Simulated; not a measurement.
# How the atoms sit in LuSe

LuSe (space group Fm3̄m, No. 225), a = 5.605 Å. The picture shows the structure after relaxing cell and atoms with r²SCAN.

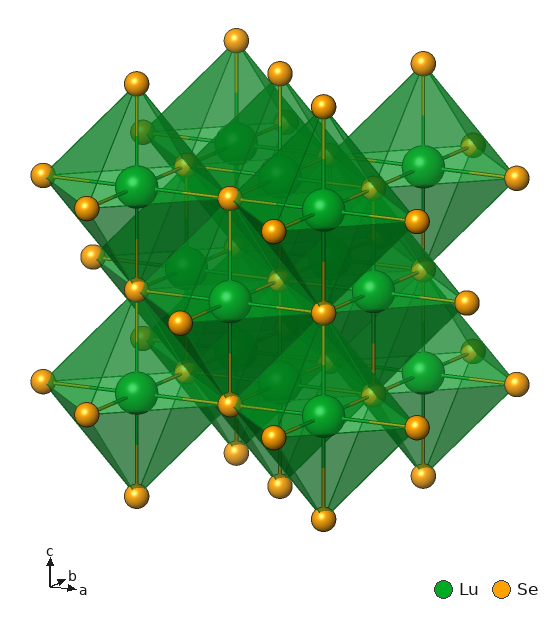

The Lu atoms sit inside the shaded polyhedra. The frame is the conventional cell. Atoms beyond the cell are drawn where they complete the neighbours of those inside.

Each Lu has six Se neighbours, 2.80 Å away, at the corners of a regular octahedron. The LuSe₆ octahedra share edges and corners with one another. Each Se is bound to six Lu. The bonds link all atoms into one three-dimensional net.

With 4 formula units in a cell of 176.1 Å³ the density is 9.58 g/cm³. The structure is taken as given: this run doesn't tell whether it is the form that the compound takes at room conditions.

Cost of the run (cell relaxation, r2SCAN, LuSe, 2 atoms, k-mesh 12×12×12, cutoff 500 eV): 14 s of wall time on 4 threads of Arm Neoverse V1, shared host.
